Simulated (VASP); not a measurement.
# Atoms in KMgF₃

KMgF₃, cubic, space group Pm3̄m (No. 221); a = 3.896 Å. Cell and atoms were relaxed with LDA in VASP.

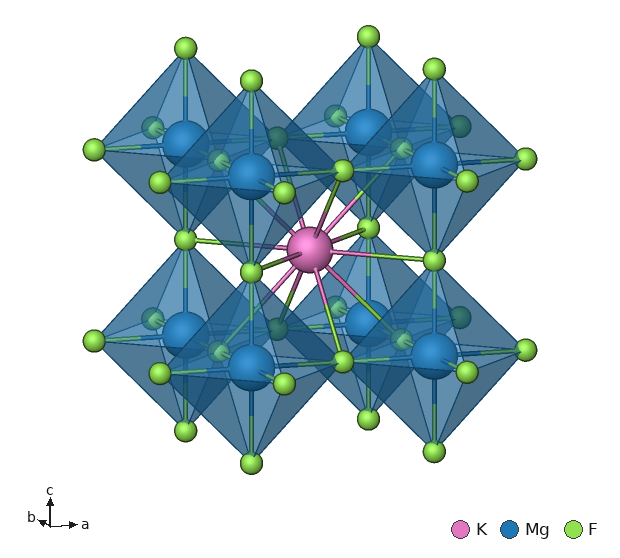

The Mg atoms sit inside the shaded polyhedra. The frame is the conventional cell. Atoms beyond the cell are drawn where they complete the neighbours of those inside.

Each K has twelve F neighbours, 2.76 Å away, at the corners of a regular cuboctahedron. Each Mg has six F neighbours, 1.95 Å away, at the corners of a regular octahedron. The KF₁₂ cuboctahedra share faces and corners with one another. The MgF₆ octahedra share corners with one another. Each F is bound to four K and two Mg. The bonds link all atoms into one three-dimensional net.

With 1 formula unit in a cell of 59.2 Å³ the density is 3.38 g/cm³.

Cost of the run (VASP, cell relaxation, LDA, KMgF3, 5 atoms, k-mesh 6×6×6, cutoff 520 eV): 9 s of wall time on 8 MPI ranks of Intel Xeon 6975P-C (Granite Rapids), shared host.
